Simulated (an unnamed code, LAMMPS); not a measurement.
**Li+ BF4- in gamma-butyrolactone and acetonitrile and diethyl carbonate at 480 K (102 atoms): a single point**

What does DFT give for Li+ BF4- in gamma-butyrolactone and acetonitrile and diethyl carbonate at 480 K (102 atoms) as built?

Main program and level: unnamed code; Kohn-Sham DFT, r2SCAN+D3(BJ), PAW (set soft_2), plane waves.

## 1. The starting structure

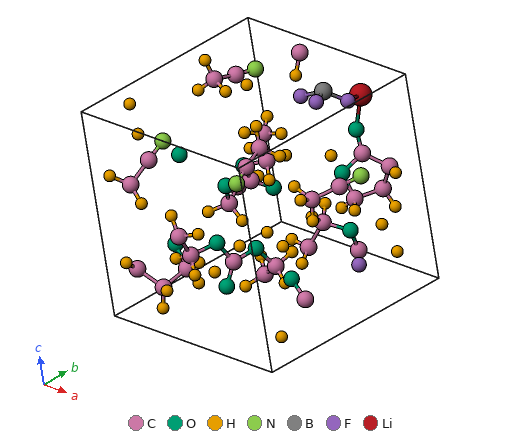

The starting structure, seen from a free direction (carbon pink, oxygen teal, hydrogen orange, nitrogen green, boron grey, fluorine purple, lithium red). Bonds to atoms that aren't drawn are left out. Some periodic images of atoms are drawn too.

The cell holds 102 atoms: 30 C, 12 O, 50 H, 4 N, 1 B, 4 F and 1 Li. Its edges and angles: a = 10.918 Å, b = 10.918 Å, c = 10.918 Å, α = 90.0°, β = 90.0°, γ = 90.0°. 3 gamma-butyrolactone, 4 acetonitrile, 2 diethyl carbonate, 1 Li+, 1 BF4- placed at random, at 0.96 g/cm³; overlaps pushed apart, then 10 ps at 550 K with stiff harmonic cages for PF6 and BF4 with UFF radii; Joung-Cheatham ions (J. Phys. Chem. B 112, 9020 (2008)); MMFF94 bonds, angles, torsions, charges and radii (Halgren, J. Comput. Chem. 17, 490 (1996)) in harmonic and 12-6 forms; charges of ions scaled by 0.8. Snapshot after 30 ps at 480 K and fixed volume.

What the set-up can't give: The network of contacts between molecules at the start is that of the classical potential that made the cell, and needn't be the one that DFT or experiment would give. The density was typed from a rule of thumb and may lie off the real one at this temperature. Sampling is at Γ alone, for a cell whose shortest periodic width is 11 Å.

## 2. How the cell was made

A classical potential makes the cell.

This step: classical MD, stiff harmonic cages for PF6 and BF4 with UFF radii; Joung-Cheatham ions (J. Phys. Chem. B 112, 9020 (2008)); MMFF94 bonds, angles, torsions, charges and radii (Halgren, J. Comput. Chem. 17, 490 (1996)) in harmonic and 12-6 forms; charges of ions scaled by 0.8 (LAMMPS 22 Jul 2025 - Update 4).

Input file in.lmp:

```
# Li+ BF4- in gamma-butyrolactone and acetonitrile and diethyl carbonate
units real
atom_style full
boundary p p p
bond_style harmonic
angle_style harmonic
dihedral_style opls
improper_style harmonic
special_bonds lj 0 0 0.5 coul 0 0 0.75
read_data data.lmp
neigh_modify delay 0 every 1 check yes one 4000
comm_modify cutoff 12.0
timestep 0.5
thermo_style custom step time temp pe press density
thermo_modify norm yes
# push overlapping molecules apart
pair_style soft 2.6
pair_coeff * * 0.0
variable a equal ramp(1,60)
fix ad all adapt 1 pair soft a * * v_a
velocity all create 550 812181 mom yes dist gaussian
fix lim all nve/limit 0.03
fix lan all langevin 550 550 50 812182 zero yes
thermo 1000
run 3000 post no
unfix ad
pair_style lj/cut/coul/long 9.0
pair_modify mix arithmetic tail yes
pair_coeff 1 1 0.0678 3.3680   # C
pair_coeff 2 2 0.0763 3.0430   # O
pair_coeff 3 3 0.0678 3.4070   # C
pair_coeff 4 4 0.0763 2.9870   # O
pair_coeff 5 5 0.0216 2.5400   # H
pair_coeff 6 6 0.0678 3.5530   # C
# [... 22 lines left out ...]
compute msd all msd com yes
thermo 7500
fix md all nvt temp 480 480 100
run 30000 post no
print "== T480: mean square displacement over the hold $(c_msd[4]:%.2f) A^2"
unfix md
uncompute msd
write_dump all custom T480.dump id type xs ys zs modify sort id
```

Started as:

```bash
lmp -in in.lmp -log none -nocite
```

What it wrote:

```text
LAMMPS (22 Jul 2025 - Update 4)
Reading data file ...
  orthogonal box = (0 0 0) to (10.91841 10.91841 10.91841)
  102 atoms
  orthogonal box = (0 0 0) to (10.91841 10.91841 10.91841)
  100 bonds
  152 angles
  140 dihedrals
  5 impropers
WARNING: Bond/angle/dihedral extent > half of periodic box length
   Step          Time           Temp          PotEng         Press         Density
         0   0              550            0.040347943    2878.0344      0.96000029
      1000   500            514.60813      1.4282844      8068.0656      0.96000029
      2000   1000           495.75219      1.2817831      1537.4156      0.96000029
      3000   1500           514.52558      1.4580183      7361.982       0.96000029
WARNING: Bond/angle/dihedral extent > half of periodic box length
PPPM initialization ...
  G vector (1/distance) = 0.28890168
  grid = 6 6 6
[... 31 lines left out ...]
WARNING: Bond/angle/dihedral extent > half of periodic box length
   Step          Time           Temp          PotEng         Press         Density
[... 4 lines left out ...]
WARNING: Bond/angle/dihedral extent > half of periodic box length
WARNING: Bond/angle/dihedral extent > half of periodic box length
   Step          Time           Temp          PotEng         Press         Density
[... 2 lines left out ...]
     30000   29000          454.13188     -1.9916395     -5113.3088      0.96000029
     37500   36500          458.16084     -1.8909836     -7023.4482      0.96000029
     45000   44000          506.88521     -1.8551078     -5638.5901      0.96000029
     47000   46000          443.23247     -1.9077847      11671.238      0.96000029
WARNING: Bond/angle/dihedral extent > half of periodic box length
== T480: mean square displacement over the hold 31.75 A^2
```

The input also reads data.lmp (atoms, bonds and types; not printed here).

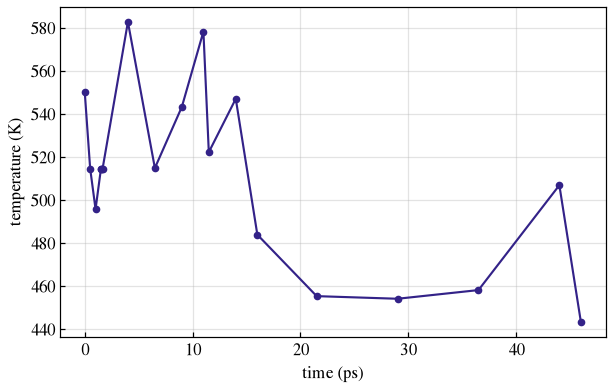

Temperature, plotted against time.

## 3. Plane-wave single point

One self-consistent run at the given positions yields energy and forces.

Input file input.yaml:

```yaml
crystal:
  lattice:
    - [10.91841, 0.0, 0.0]
    - [0.0, 10.91841, 0.0]
    - [0.0, 0.0, 10.91841]
  atoms:
    - { symbol: C, position: [0.02081, 0.77581, 0.28189] }
    - { symbol: C, position: [0.09419, 0.65337, 0.27601] }
    - { symbol: O, position: [0.13748, 0.61498, 0.39148] }
    - { symbol: C, position: [0.24412, 0.67171, 0.42132] }
    - { symbol: O, position: [0.28927, 0.75277, 0.36147] }
    - { symbol: O, position: [0.27921, 0.61588, 0.5299] }
    - { symbol: C, position: [0.39721, 0.65132, 0.56994] }
    - { symbol: C, position: [0.41221, 0.64653, 0.7093] }
    - { symbol: H, position: [0.07444, 0.85298, 0.31218] }
    - { symbol: H, position: [0.95257, 0.77483, 0.35506] }
    - { symbol: H, position: [0.97049, 0.82035, 0.20534] }
    - { symbol: H, position: [0.17082, 0.64737, 0.2154] }
    - { symbol: H, position: [0.02932, 0.58349, 0.24904] }
    - { symbol: H, position: [0.46342, 0.59392, 0.52031] }
    - { symbol: H, position: [0.405, 0.75464, 0.55116] }
    - { symbol: H, position: [0.35828, 0.72481, 0.7421] }
    - { symbol: H, position: [0.5138, 0.66069, 0.73057] }
    - { symbol: H, position: [0.39104, 0.55964, 0.74798] }
    - { symbol: C, position: [0.42627, 0.07692, 0.47124] }
    - { symbol: C, position: [0.40812, 0.14099, 0.34454] }
    - { symbol: O, position: [0.44713, 0.26406, 0.36006] }
    - { symbol: C, position: [0.46809, 0.32137, 0.24703] }
    - { symbol: O, position: [0.4582, 0.26978, 0.14671] }
    - { symbol: O, position: [0.4873, 0.44054, 0.26307] }
    - { symbol: C, position: [0.51812, 0.50791, 0.15303] }
    - { symbol: C, position: [0.40811, 0.53091, 0.07257] }
    - { symbol: H, position: [0.37151, 0.09899, 0.54798] }
    - { symbol: H, position: [0.52321, 0.10633, 0.49557] }
    - { symbol: H, position: [0.43147, 0.98144, 0.45193] }
    - { symbol: H, position: [0.31527, 0.13231, 0.30785] }
    - { symbol: H, position: [0.46699, 0.09765, 0.28416] }
    - { symbol: H, position: [0.52195, 0.60708, 0.17783] }
    - { symbol: H, position: [0.60631, 0.47185, 0.11163] }
    - { symbol: H, position: [0.3427, 0.57815, 0.12163] }
    - { symbol: H, position: [0.37161, 0.44366, 0.04422] }
    - { symbol: H, position: [0.43211, 0.58191, 0.98324] }
    - { symbol: O, position: [0.68883, 0.93368, 0.67309] }
    - { symbol: C, position: [0.71138, 0.92701, 0.5651] }
    - { symbol: C, position: [0.80139, 0.99201, 0.49733] }
    - { symbol: C, position: [0.74529, 0.98149, 0.37755] }
    - { symbol: C, position: [0.70079, 0.85345, 0.37497] }
    - { symbol: O, position: [0.6601, 0.84096, 0.49514] }
    - { symbol: H, position: [0.80576, 0.09364, 0.52246] }
    - { symbol: H, position: [0.8893, 0.94744, 0.51071] }
    - { symbol: H, position: [0.66742, 0.04643, 0.37808] }
    - { symbol: H, position: [0.79435, 0.9932, 0.2976] }
    - { symbol: H, position: [0.62831, 0.83226, 0.31949] }
    - { symbol: H, position: [0.77535, 0.78224, 0.37054] }
    - { symbol: O, position: [0.58662, 0.02326, 0.94149] }
    - { symbol: C, position: [0.50481, 0.98854, 0.0064] }
    - { symbol: C, position: [0.38084, 0.94318, 0.96012] }
    - { symbol: C, position: [0.34631, 0.8447, 0.04267] }
    - { symbol: C, position: [0.41042, 0.89387, 0.15945] }
    - { symbol: O, position: [0.51778, 0.95025, 0.12444] }
    - { symbol: H, position: [0.32957, 0.02397, 0.97124] }
    - { symbol: H, position: [0.37748, 0.90335, 0.8659] }
    - { symbol: H, position: [0.25615, 0.83325, 0.06186] }
    - { symbol: H, position: [0.39039, 0.7583, 0.01496] }
    - { symbol: H, position: [0.35002, 0.97178, 0.19967] }
    - { symbol: H, position: [0.43416, 0.81964, 0.2275] }
    - { symbol: O, position: [0.89416, 0.27695, 0.30123] }
    - { symbol: C, position: [0.98494, 0.26063, 0.23332] }
    - { symbol: C, position: [0.02641, 0.14643, 0.17025] }
    - { symbol: C, position: [0.13986, 0.18048, 0.09553] }
    - { symbol: C, position: [0.14889, 0.31691, 0.12684] }
    - { symbol: O, position: [0.05188, 0.35714, 0.20237] }
    - { symbol: H, position: [0.0444, 0.07568, 0.23734] }
    - { symbol: H, position: [0.95991, 0.1169, 0.10913] }
    - { symbol: H, position: [0.22147, 0.13022, 0.12441] }
    - { symbol: H, position: [0.1311, 0.16655, 0.99785] }
    - { symbol: H, position: [0.23094, 0.32324, 0.1761] }
    - { symbol: H, position: [0.15681, 0.36426, 0.03683] }
    - { symbol: C, position: [0.09577, 0.68184, 0.87201] }
    - { symbol: C, position: [0.09165, 0.80814, 0.83471] }
    - { symbol: "N", position: [0.10185, 0.91204, 0.81749] }
    - { symbol: H, position: [0.19257, 0.65399, 0.85107] }
    - { symbol: H, position: [0.04477, 0.62525, 0.8306] }
    - { symbol: H, position: [0.07863, 0.6621, 0.96905] }
    [... 18 atom lines left out ...]
    - { symbol: B, position: [0.75619, 0.73242, 0.97236] }
    - { symbol: F, position: [0.82522, 0.62741, 0.98687] }
    - { symbol: F, position: [0.63714, 0.7012, 0.92947] }
    - { symbol: F, position: [0.80278, 0.82069, 0.89709] }
    - { symbol: F, position: [0.73222, 0.79199, 0.08795] }
    - { symbol: Li, position: [0.71836, 0.9653, 0.83695] }
kpoints:
  mp_grid: { grid: [1, 1, 1] }
hamiltonian:
  xc: r2scan
  dispersion: d3bj
scf:
  occupations: { method: fixed }
output:
  forces: true
  stress: true
  populations: true
  dos:
    method: { smearing: { sigma: 0.08 } }
    de: 0.1
    projected: { site_lists: { B: [B], C: [C], F: [F], H: [H], Li: [Li] } }
  eigenvalues: true
  write_density: true
  write_potential: true
  volumetric_format: npy
```

Started as:

```bash
dft run input.yaml --threads 8 --pin off --max-ram 15872MiB --backend cpu --events-out ev --progress --plain --runs-dir out
```

What it wrote:

```text
Warning: the engine holds no damping parameters fitted to this dispersion correction and functional, so the run takes those fitted to r2scan beside the three-body term, which d3bj leaves out (hamiltonian.dispersion, under Limitations)
Engine: dft, aarch64-unknown-linux-gnu
Pseudopotentials: kind: paw
Pseudopotential: C, paw, valence charge 4, recommended cutoff 500 eV (meta_gga), C.paw
Pseudopotential: O, paw, valence charge 6, recommended cutoff 500 eV (meta_gga), O.paw
Pseudopotential: H, paw, valence charge 1, recommended cutoff 500 eV (meta_gga), H.paw
Pseudopotential: N, paw, valence charge 5, recommended cutoff 500 eV (meta_gga), N.paw
Pseudopotential: B, paw, valence charge 3, recommended cutoff 500 eV (meta_gga), B.paw
Pseudopotential: F, paw, valence charge 7, recommended cutoff 500 eV (meta_gga), F.paw
Pseudopotential: Li, paw, valence charge 3, recommended cutoff 500 eV (meta_gga), Li.paw
[... 6 lines on functional and potentials left out ...]
Crystal: 102 atoms, lattice volume = 1301.602 Å³
Basis set: ecut = 500 eV, 33059 PW (Γ), exchange–correlation on 320×320×320 points (64 copies of the dense FFT grid, shifted against one another)
Bands: 250, of which v1, the nominal top of the filled ones, is band 148 counted from 1 (147 counted from 0)
Symmetry: 1 space group operations
Space group: P1 (ITA 1), of the structure as read, at distance tolerance 1.1e-4 Å
k-points: 1
[... 20 lines on functional and potentials left out ...]
Initial density: superposition of atomic densities (neutral atoms: chi_scale 0, normalization atom), corrected by the library's trained network
Initial wavefunctions: pseudopotential atomic-orbital guess
Functional: x = r2scan, c = r2scan; τ floored in thin density (d = 2e-4 eV/Å³)
SCF iter   1: F=—  HF=-20312.583360 eV  |F-HF|=—  |Δ(HF+E_count)|=         —  Δρ=8.35e-3  dr2=9.70e-1  dr2_τ=9.33e0  ethr=1.77e-3  ⟨swp⟩=5.0  Hψ=879  notcnv=0  defer=98
preconditioner: auto → Resta (q_TF=auto, 2.132 Å⁻¹)  ε∞=2.2  [insulator: Δε(μ)=5.391 eV  Ē_g=15.374 eV  n_scr=202 (ndim 8)  ℏωp=16.8 eV  f_vac=0.323  ε∞_Penn≈2.2]
SCF iter   2: F=—  HF=-20311.663932 eV  |F-HF|=—  |Δ(HF+E_count)|=   9.19e-1  Δρ=4.54e-3  dr2=1.81e-1  dr2_τ=4.07e-2  ethr=3.28e-4  ⟨swp⟩=3.0  Hψ=437  notcnv=0  defer=100
SCF iter   3: F=—  HF=-20311.646317 eV  |F-HF|=—  |Δ(HF+E_count)|=   1.76e-2  Δρ=2.00e-3  dr2=5.38e-2  dr2_τ=5.42e-3  ethr=6.11e-5  ⟨swp⟩=3.0  Hψ=291  notcnv=0  defer=100
SCF iter   4: F=—  HF=-20311.646504 eV  |F-HF|=—  |Δ(HF+E_count)|=   1.87e-4  Δρ=6.33e-4  dr2=7.52e-3  dr2_τ=1.01e-3  ethr=1.82e-5  ⟨swp⟩=2.0  Hψ=424  notcnv=0  defer=100
SCF iter   5: F=—  HF=-20311.648785 eV  |F-HF|=—  |Δ(HF+E_count)|=   2.28e-3  Δρ=2.80e-4  dr2=1.36e-3  dr2_τ=1.31e-4  ethr=2.54e-6  ⟨swp⟩=3.0  Hψ=297  notcnv=0  defer=100
SCF iter   6: F=—  HF=-20311.650089 eV  |F-HF|=—  |Δ(HF+E_count)|=   1.30e-3  Δρ=1.30e-4  dr2=2.50e-4  dr2_τ=2.90e-5  ethr=4.60e-7  ⟨swp⟩=2.0  Hψ=296  notcnv=0  defer=100
SCF iter   7: F=—  HF=-20311.650402 eV  |F-HF|=—  |Δ(HF+E_count)|=   3.13e-4  Δρ=6.43e-5  dr2=5.31e-5  dr2_τ=7.43e-6  ethr=8.44e-8  ⟨swp⟩=2.0  Hψ=296  notcnv=0  defer=100
SCF iter   8: F=—  HF=-20311.650460 eV  |F-HF|=—  |Δ(HF+E_count)|=   5.87e-5  Δρ=1.87e-5  dr2=5.15e-6  dr2_τ=5.43e-7  ethr=1.79e-8  ⟨swp⟩=2.0  Hψ=394  notcnv=0  defer=100
SCF iter   9: F=—  HF=-20311.650478 eV  |F-HF|=—  |Δ(HF+E_count)|=   1.75e-5  Δρ=7.63e-6  dr2=9.16e-7  dr2_τ=9.97e-8  ethr=1.74e-9  ⟨swp⟩=2.0  Hψ=294  notcnv=0  defer=100
SCF iter  10: F=—  HF=-20311.650481 eV  |F-HF|=—  |Δ(HF+E_count)|=   3.10e-6  Δρ=4.04e-6  dr2=2.30e-7  dr2_τ=2.60e-8  ethr=3.10e-10  ⟨swp⟩=2.0  Hψ=297  notcnv=0  defer=100
SCF iter  11: F=-20311.650482 eV  HF=-20311.650481 eV  |F-HF|=1.32e-7  |Δ(HF+E_count)|=   5.26e-7  Δρ=1.65e-6  dr2=4.11e-8  dr2_τ=4.94e-9  ethr=3.38e-11  ⟨swp⟩=24.0  Hψ=2680  notcnv=0
SCF 1 converged in 11 iterations: F = -20311.650482 eV  dr2 = 4.11e-8
  greatest PAW one-centre occupation: 0.999 electrons in one spin orbital (limit 2), on the Li atom at site 101 (counted from 0), in its partial waves of l = 0
WARN: The input density's exchange-correlation potential varies sharply where the density is thin. Do not read a vacuum level from v_tot or v_xc, or from such a field of the output density. On a cell that repeats whose density bears no net charge and no dipole along the vacuum's axis use v_es (v_loc + v_h of the components); [...]
SCF converged after 11 iterations
Free energy (F): -20311.650482 eV
Harris-Foulkes:  -20311.650481 eV  (|F-HF|=1.32e-7)
Internal energy: -20311.650482 eV  (E = F + TS)
E sigma→0 (E₀):  -20311.650482 eV
Fermi energy:    -2.577014 eV
--- Per-component energies (eV) ---
  E_band       = -2979.072896
  E_kinetic    = 6956.654370
  E_local      = -27531.780859  (includes V_loc(G=0)·N_el)
  E_nonlocal   = 1925.378548
  E_hartree    = 10578.620346
  E_xc         = -3326.129566
  E_vxc        = -4720.184988  (∫ρ·V_xc dr)
  E_paw        = -6411.100212  (= ΣΔE_a)
  E_vpaw       = -1067.392121  (= ΣTr[D̂ρ^β])
  E_aug_tail   = -0.008096  (compensation charges beyond the density's cutoff)
  E_vtau       = 301.024162  (kinetic-family band-sum trace: ∫τ·v_τ [+ j·A + Jᵃ·Aᵃ] dr)
  E_ewald      = -2499.746830
  E_disp       = -2.149413  (pairwise vdW)
  E_core_change = -1.388770  (= ΣΔE_core)
  E_smearing   = -0.000000  (= −TS)
  E_closure    = 0.000000  (closes the sum)
  Σ components = -20311.650482   (vs F -20311.650482, Δ=0.00e0)
--- Forces (eV/Å), atoms counted from 1 ---
  atom   1  C     -0.00579600     1.03141656     0.47289800
  atom   2  C     -2.19566352     0.57165455    -0.70358979
  atom   3  O      0.89489192     0.52407550     0.67912254
  atom   4  C     -1.32036786    -1.48383421     1.28509923
  atom   5  O      0.63123644    -0.39039257     0.81572853
  atom   6  O     -0.65234057     0.94749185    -1.58344097
  atom   7  C      0.93373482     2.07572524     0.39289180
  atom   8  C      1.50728359     0.78209627    -0.94615259
  atom   9  H      0.99527861     0.13319330     0.19349657
  atom  10  H      0.04881233    -0.73977419    -0.03283277
  atom  11  H      0.44453147    -1.41446651    -0.28294378
  atom  12  H      0.30970956     0.58880611    -0.78039810
  atom  13  H     -0.05886440    -0.29610547    -0.04567874
  atom  14  H      0.04965292     0.46544548     0.11027593
[...]
atom 101  F      0.66571777    -0.50826702    -0.18951352
  atom 102  Li     0.16596244    -0.31275311     0.13878426
  max |Σ_I F_I| component: 1.77e-4 eV/Å
--- Stress (GPa, compression-positive) ---
        1.814960       2.462280       0.319280
        2.462279      -0.120733       0.207544
        0.319282       0.207542       1.146233
  P = ⅓ Tr σ = 0.9468 GPa (9.468 kbar)
--- Band table (eV) ---
  k-point 0: bands = ["-46.1489", "-26.8638", "-25.9655", "-25.7758", [... 234 levels ...], "9.8160", "9.8382", "9.9054", "10.0031", "10.0294", "10.1064", "10.1135", "10.1589", "10.2859", "10.3006", "10.3662", "10.3855"]
--- Löwdin populations: 102 sites ---
  site symbol       q [e]
     0      C      4.4862
     1      C      4.0428
     2      O      6.2813
[...]
101     Li      2.2210
  spilling = 0.013594 (of n_electrons = 296.000000)
```

Wall time 31 s (8 threads of Arm Neoverse V1, shared host); peak memory 3.1 GiB.

Reading the cycles: dr2 is the Hartree energy of the density residual (eV), the measure of convergence; HF is the Harris–Foulkes estimate of the energy, which meets the free energy F at convergence.

The program notes that the exchange-correlation potential is rough where the density is thin. Further notices: dispersion damping borrowed.

Read from the output:

```yaml
free_energy: -20311.6505 eV
free_energy_per_atom: -199.1338 eV/atom
scf_cycles: 11
pressure: 0.9468 GPa
r_m_s_force_component: 1.27 eV/Å
longest_force: 7.294 eV/Å
fermi_energy: -2.577 eV
spacing_of_highest_filled_and_lowest_empty_level: 5.378 eV
spilling_of_the_projection: 0.01359
```

Neighbours are counted within 1.34 Å (H-C), 1.85 Å (C-C), 1.73 Å (C-O), 1.62 Å (C-N), 2.33 Å (O-Li), 1.72 Å (F-B), 2.33 Å (F-Li), 2.43 Å (N-Li).

Length of the force by element and coordination:

| element | coordination | atoms | mean length of the force (eV/Å) | spread | least | most |
| --- | --- | --- | --- | --- | --- | --- |
| B | all | 1 | 2.95 | 0 | 2.95 | 2.95 |
| C | all | 30 | 2.66 | 1.26 | 0.846 | 7.08 |
| C | 2 | 4 | 1.86 | 1.06 | 0.857 | 3.50 |
| C | 3 | 5 | 2.96 | 0.860 | 1.71 | 4.23 |
| C | 4 | 21 | 2.74 | 1.31 | 0.846 | 7.08 |
| F | all | 4 | 0.851 | 0.433 | 0.489 | 1.55 |
| F | 1 | 3 | 0.616 | 0.172 | 0.489 | 0.859 |
| F | 2 | 1 | 1.55 | 0 | 1.55 | 1.55 |
| H | all | 50 | 1.47 | 1.06 | 0.241 | 7.29 |
| Li | all | 1 | 0.380 | 0 | 0.380 | 0.380 |
| N | all | 4 | 1.13 | 1.16 | 0.269 | 3.14 |
| N | 1 | 3 | 1.34 | 1.28 | 0.269 | 3.14 |
| N | 2 | 1 | 0.517 | 0 | 0.517 | 0.517 |
| O | all | 12 | 1.76 | 0.889 | 0.65 | 3.02 |
| O | 1 | 3 | 2.04 | 0.733 | 1.10 | 2.89 |
| O | 2 | 9 | 1.67 | 0.918 | 0.65 | 3.02 |

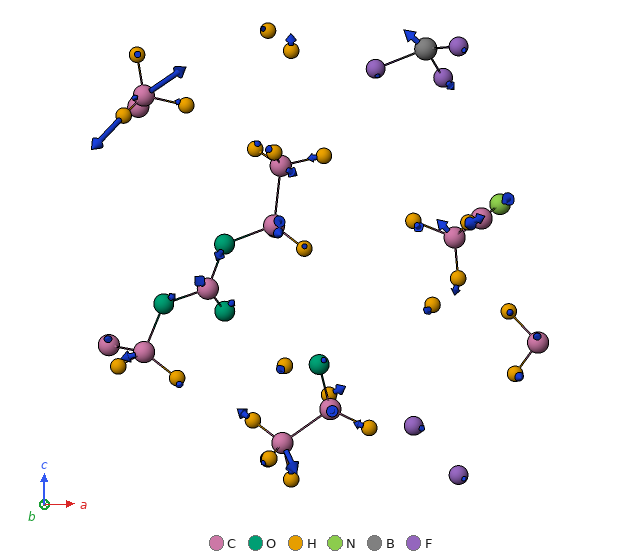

Forces as arrows; the longest in the cell is 7.29 eV/Å. Drawn is a slice 4 Å thick, seen along the normal of the ac plane. Bonds to atoms that aren't drawn are left out.

(Part 1 of 2 ends here.)

[Logs are printed without paths, hosts, clocks, repeated set-up lines and the standing remarks that a program may print on its own settings, such as how far it seeks lower states.]

[Hosts, paths, dates, database ids (printed as entryN), source tags and the programs' standing remarks are cut or masked in the printed files.]

[The MMFF94 radii named for the starting cell were scaled by 0.96; in molecules described by MMFF94, hydrogen bound to N, O or S took a small fixed 12-6 site in their place.]
